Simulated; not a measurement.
# C₂H₇AlSn: a spread of methods and bases, part 2 of 2

Gaussian basis; the settings change from run to run. The steps go on from the part before.

**6. wB97M-V/def2-TZVPP**

Set apart from the defaults: atoms shaken by 0.03 Å.

in.yaml

```yaml
crystal:
  periodic: [false, false, false]
  atoms:
    - {symbol: C, position_ang: [-1.703200, 1.658803, -0.084523]}
    - {symbol: Al, position_ang: [-0.348676, 0.354634, -0.000247]}
    - {symbol: C, position_ang: [0.590938, -0.911342, 1.052712]}
    - {symbol: Sn, position_ang: [1.467773, -1.208561, -1.065432]}
    - {symbol: H, position_ang: [-1.205444, 2.675702, -0.481990]}
    - {symbol: H, position_ang: [-2.198339, 1.955964, 0.838414]}
    - {symbol: H, position_ang: [-2.489678, 1.419967, -0.772426]}
    - {symbol: H, position_ang: [0.139413, -1.829524, 1.427428]}
    - {symbol: H, position_ang: [1.329146, -0.518211, 1.802737]}
    - {symbol: H, position_ang: [3.140995, -0.850330, -1.099406]}
    - {symbol: H, position_ang: [1.257525, -2.758749, -1.569680]}
basis:
  gaussian: {orbitals: def2-TZVPP}
hamiltonian: {xc: {name: wB97M-V}}
output: {forces: true}
```

Run with:

```console
dft run in.yaml --threads 4 --pin off --events-out ev --progress --plain --max-ram 10444MiB
```

Output, cut to the lines that bear on the results:

```text
Functional definition: wB97M-V
  name "wB97M-V"
  cite "Mardirossian & Head-Gordon, J. Chem. Phys. 144, 214110 (2016) doi:10.1063/1.4952647"
  cite "Becke, J. Chem. Phys. 107, 8554 (1997) doi:10.1063/1.475007"
  cite "Vydrov & Van Voorhis, J. Chem. Phys. 133, 244103 (2010) doi:10.1063/1.3521275"
  # Of w^i u^j: cxij and so on, Table III.
[...]
  gx(w, u) = 1 - cx + cx01*u + cx10*w
  gss(w, u) = css00 + css04*u^4 + css10*w + css20*w^2 + css43*w^4*u^3
  gos(w, u) = cos00 + cos10*w + (cos20 + cos21*u)*w^2 + (cos60 + cos61*u)*w^6
[...]
      + integral(e_c_pw_mod_opposite_spin*gos(b97_w_opposite, b97_u_opposite)) + vv10(b, c)
1477 factors; their error is unknown
371 factors; integrals over basis functions are off by at most 1.2e-5 eV
[...]
Atom 1 at    -0.348676     0.354634    -0.000247 Å, force     0.673769    -0.965539    -0.285596 eV/Å
Atom 2 at     0.590938    -0.911342     1.052712 Å, force     1.020325     0.086345     0.495127 eV/Å
Atom 3 at     1.467773    -1.208561    -1.065432 Å, force    -0.350447     1.492279     0.677091 eV/Å
Atom 4 at    -1.205444     2.675702    -0.481990 Å, force    -1.051520    -2.144415     0.663545 eV/Å
Atom 5 at    -2.198339     1.955964     0.838414 Å, force     0.159788    -0.195777     0.230216 eV/Å
Atom 6 at    -2.489678     1.419967    -0.772426 Å, force    -0.352264    -0.149793    -0.621884 eV/Å
Atom 7 at     0.139413    -1.829524     1.427428 Å, force    -0.036257     0.091949     0.072239 eV/Å
Atom 8 at     1.329146    -0.518211     1.802737 Å, force    -0.589674    -0.442508    -0.647241 eV/Å
Atom 9 at     3.140995    -0.850330    -1.099406 Å, force    -0.088436    -0.072307     0.065500 eV/Å
Atom 10 at     1.257525    -2.758749    -1.569680 Å, force    -0.112140    -0.862393    -0.213453 eV/Å
Dipole moment:    -0.407640     0.362964     0.130682 e Å
```

Run time: 5.5 s. Hardware: 4 threads of Intel Xeon 6975P-C, shared host; peak memory 0.96 GiB.

Largest force 3.274 eV/Å, dipole 2.70 D.

**7. BLYP/def2-SVP**

Set apart from the defaults: charge +1, multiplicity 2, relativity set to none, high accuracy.

in.yaml

```yaml
crystal:
  periodic: [false, false, false]
  atoms:
    - {symbol: C, position_ang: [-1.684594, 1.730487, -0.119258]}
    - {symbol: Al, position_ang: [-0.334441, 0.334868, -0.034983]}
    - {symbol: C, position_ang: [0.622559, -0.924529, 1.054495]}
    - {symbol: Sn, position_ang: [1.458957, -1.174812, -1.040595]}
    - {symbol: H, position_ang: [-1.248874, 2.660030, -0.497655]}
    - {symbol: H, position_ang: [-2.127970, 1.927363, 0.859873]}
    - {symbol: H, position_ang: [-2.482940, 1.446965, -0.811673]}
    - {symbol: H, position_ang: [0.123193, -1.821016, 1.428100]}
    - {symbol: H, position_ang: [1.355056, -0.583690, 1.789101]}
    - {symbol: H, position_ang: [3.142197, -0.862907, -1.042321]}
    - {symbol: H, position_ang: [1.242357, -2.789759, -1.564582]}
basis:
  gaussian: {orbitals: def2-SVP}
total_charge: 1
magnetization: {spin_polarized: true, initial_magnetization: 1}
hamiltonian: {xc: {name: BLYP}, pseudopotentials: {relativity: none}}
accuracy: high
```

Launched as before.

Output:

```text
Functional definition: BLYP
  name "BLYP"
  cite "Becke, Phys. Rev. A 38, 3098 (1988) doi:10.1103/PhysRevA.38.3098"
  cite "Lee, Yang & Parr, Phys. Rev. B 37, 785 (1988) doi:10.1103/PhysRevB.37.785"
  parameter beta = 0.0042
  parameter a = 0.04918
  parameter b = 0.132
  parameter c = 0.2533
  parameter d = 0.349
  exchange = b88_x(beta = beta)
  correlation = lyp_c(a = a, b = b, c = c, d = d)
2588 factors; integrals over basis functions are off by at most 1.2e-8 eV
mean field evaluation 1: about -14569.7764 eV, gradient 7.6e1 eV
mean field evaluation 2: about -14443.2808 eV, gradient 1.2e2 eV
mean field evaluation 4: about -14592.5211 eV, gradient 3.2e1 eV
mean field evaluation 8: about -14600.8018 eV, gradient 4.4e-1 eV
mean field evaluation 16: about -14600.7946 eV, gradient 1.7e-3 eV
mean field evaluation 32: about -14599.8444 eV, gradient 6.6e0 eV
mean field -14600.79457839 eV, -536.5693039819 hartree, gradient 2.4e-8 eV, S^2 0.751865; 3 other end points of the search recorded, 0 dependent functions left out
reference -14600.79464324 eV, -536.5693063651 hartree; 27, 26 occupied and 80, 81 virtual orbitals, 2588 factors
Total energy: -14600.79464324 eV, -536.5693063651 hartree
```

Run time: 2.9 s. Hardware: 4 threads of Intel Xeon 6975P-C, shared host.

⟨S²⟩ 0.752.

**8. r2SCAN50/ANO-RCC-VTZP**

Options: multiplicity 3, D3(BJ) with three-body dispersion, the search for lower states set to off.

Changes to in.yaml since step 7:

```diff
@@ -15,6 +15,6 @@
 basis:
-  gaussian: {orbitals: def2-SVP}
-total_charge: 1
-magnetization: {spin_polarized: true, initial_magnetization: 1}
-hamiltonian: {xc: {name: BLYP}, pseudopotentials: {relativity: none}}
-accuracy: high
+  gaussian: {orbitals: ANO-RCC-VTZP}
+magnetization: {spin_polarized: true, initial_magnetization: 2}
+hamiltonian: {xc: {name: r2SCAN50}, dispersion: d3bjatm}
+scf: {lower_state_search: off}
+output: {forces: true}
```

Same command.

Output, cut to the lines that bear on the results:

```text
Functional definition: r2SCAN50
  name "r2SCAN50"
  cite "Bursch, Neugebauer, Ehlert & Grimme, J. Chem. Phys. 156, 134105 (2022) doi:10.1063/5.0086040"
  cite "Furness, Kaplan, Ning, Perdew & Sun, J. Phys. Chem. Lett. 11, 8208 (2020) doi:10.1021/acs.jpclett.0c02405"
  cite "Furness, Kaplan, Ning, Perdew & Sun, J. Phys. Chem. Lett. 11, 9248 (2020) doi:10.1021/acs.jpclett.0c03077"
  parent r2scan
[...]
2230 factors; their error is unknown
[...]
mean field -176862.92570696 eV, -6499.5926377340 hartree, gradient 2.0e-6 eV, S^2 2.010799; 0 other end points of the search recorded, 0 dependent functions left out
[...]
reference -176862.92573460 eV, -6499.5926387497 hartree; 42, 40 occupied and 218, 220 virtual orbitals, 2230 factors
Total energy: -176863.01122072 eV, -6499.5957803067 hartree
Relativity: scalar
[...]
Atom 2 at     0.622559    -0.924529     1.054495 Å, force    -0.186430     0.126504     0.150326 eV/Å
Atom 3 at     1.458957    -1.174812    -1.040595 Å, force     0.776961    -1.070575     1.207738 eV/Å
Atom 4 at    -1.248874     2.660030    -0.497655 Å, force    -0.222758    -0.265329     0.240367 eV/Å
Atom 5 at    -2.127970     1.927363     0.859873 Å, force     0.260353    -0.189069    -0.260636 eV/Å
Atom 6 at    -2.482940     1.446965    -0.811673 Å, force     0.209290     0.132580     0.345289 eV/Å
Atom 7 at     0.123193    -1.821016     1.428100 Å, force     0.211070     0.101128    -0.637404 eV/Å
Atom 8 at     1.355056    -0.583690     1.789101 Å, force     0.124798    -0.023421    -0.688047 eV/Å
Atom 9 at     3.142197    -0.862907    -1.042321 Å, force    -0.026050     0.067567    -0.314559 eV/Å
Atom 10 at     1.242357    -2.789759    -1.564582 Å, force     0.000377     0.135939    -0.318988 eV/Å
Dipole moment:     0.036646     0.008551    -0.134288 e Å
Checks for a lower state left out: stability, starts, cluster_reference, orbital_swaps, neighbouring_geometries, increment
```

It took 18 s on 4 threads of Intel Xeon 6975P-C, shared host; peak memory 1.6 GiB.

Largest force 1.791 eV/Å, dipole 0.67 D, ⟨S²⟩ 2.011.

**9. wB97M-V/def2-mTZVPP**

Changes to in.yaml since step 8:

```diff
@@ -15,6 +15,4 @@
 basis:
-  gaussian: {orbitals: ANO-RCC-VTZP}
-magnetization: {spin_polarized: true, initial_magnetization: 2}
-hamiltonian: {xc: {name: r2SCAN50}, dispersion: d3bjatm}
-scf: {lower_state_search: off}
+  gaussian: {orbitals: def2-mTZVPP}
+hamiltonian: {xc: {name: wB97M-V}}
 output: {forces: true}
```

Same command.

Output, cut to the lines that bear on the results:

```text
Functional definition: wB97M-V
  name "wB97M-V"
  cite "Mardirossian & Head-Gordon, J. Chem. Phys. 144, 214110 (2016) doi:10.1063/1.4952647"
  cite "Becke, J. Chem. Phys. 107, 8554 (1997) doi:10.1063/1.475007"
  cite "Vydrov & Van Voorhis, J. Chem. Phys. 133, 244103 (2010) doi:10.1063/1.3521275"
  # Of w^i u^j: cxij and so on, Table III.
[...]
  gx(w, u) = 1 - cx + cx01*u + cx10*w
  gss(w, u) = css00 + css04*u^4 + css10*w + css20*w^2 + css43*w^4*u^3
  gos(w, u) = cos00 + cos10*w + (cos20 + cos21*u)*w^2 + (cos60 + cos61*u)*w^6
[...]
      + integral(e_c_pw_mod_opposite_spin*gos(b97_w_opposite, b97_u_opposite)) + vv10(b, c)
1315 factors; integrals over basis functions are off by at most 1.0e-3 eV
316 factors; integrals over basis functions are off by at most 6.0e-6 eV
[...]
Atom 1 at    -0.334441     0.334868    -0.034983 Å, force    -0.015312    -0.000864     0.057407 eV/Å
Atom 2 at     0.622559    -0.924529     1.054495 Å, force     0.067699    -0.047866    -0.053415 eV/Å
Atom 3 at     1.458957    -1.174812    -1.040595 Å, force     0.106933    -0.103034     0.000595 eV/Å
Atom 4 at    -1.248874     2.660030    -0.497655 Å, force    -0.042150    -0.007334     0.013381 eV/Å
Atom 5 at    -2.127970     1.927363     0.859873 Å, force     0.007416     0.001845    -0.035384 eV/Å
Atom 6 at    -2.482940     1.446965    -0.811673 Å, force     0.003012     0.036857     0.024089 eV/Å
Atom 7 at     0.123193    -1.821016     1.428100 Å, force     0.004779     0.030700     0.011121 eV/Å
Atom 8 at     1.355056    -0.583690     1.789101 Å, force    -0.033987    -0.008395    -0.004219 eV/Å
Atom 9 at     3.142197    -0.862907    -1.042321 Å, force    -0.115380    -0.014968    -0.003279 eV/Å
Atom 10 at     1.242357    -2.789759    -1.564582 Å, force     0.008023     0.112138     0.030180 eV/Å
Dipole moment:    -0.368101     0.338014     0.099049 e Å
```

It took 3.4 s on 4 threads of Intel Xeon 6975P-C, shared host.

Largest force 0.148 eV/Å, dipole 2.45 D.

**10. All runs side by side**

| level | charge | multiplicity | geometry | functions | energy (eV) | time |
| --- | --- | --- | --- | --- | --- | --- |
| RPBE/def2-TZVPD | 0 | 1 | relaxed | 236 | -14617.703 | 2.5 s |
| r2SCAN50/ANO-RCC-VTZP | 0 | 1 | shaken | 260 | -176865.158 | 14 s |
| r2SCAN50/STO-3G | 0 | 3 | shaken | 53 | -171009.188 | 18 s |
| PBE0/x2c-TZVPPall | 0 | 1 | relaxed | 262 | -176858.100 | 4.3 s |
| wB97M-V/def2-TZVPP | 0 | 1 | shaken | 252 | -14612.823 | 5.5 s |
| BLYP/def2-SVP | 1 | 2 | relaxed | 107 | -14600.795 | 2.9 s |
| r2SCAN50/ANO-RCC-VTZP | 0 | 3 | relaxed | 260 | -176863.011 | 18 s |
| wB97M-V/def2-mTZVPP | 0 | 1 | relaxed | 131 | -14612.678 | 3.4 s |

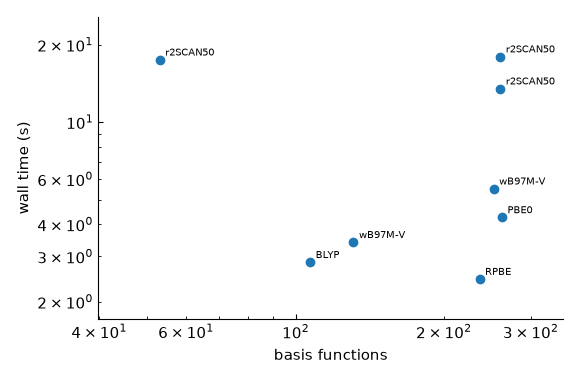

Wall time against the number of basis functions (shared host).

**11. Results**

What follows sums up all 2 parts.

| quantity | value |
| --- | --- |
| runs | 8 |
| quickest | RPBE/def2-TZVPD, 2.5 s |
| slowest | r2SCAN50/ANO-RCC-VTZP, 18 s |
| spread of total energies, same state and geometry | 162245.4 eV |
| dipole, same state and geometry | 2.45 to 2.48 D |

**Reading.** r2SCAN50/ANO-RCC-VTZP took 7 times as long as RPBE/def2-TZVPD. The jobs differ in tasks and options as well as level. The totals spread over 162245 eV; they can't be compared across methods or bases. Some of these runs are scalar-relativistic and others not, which shifts the totals of all-electron atoms past neon by eV; core potentials, where a basis has them, take the core out of the total altogether. At the PBE0-D4/def2-TZVP geometry and in the same state, runs without warnings or point charges leave forces up to 0.15 eV/Å (wB97M-V/def2-mTZVPP), against 3.3 eV/Å where the atoms were moved.
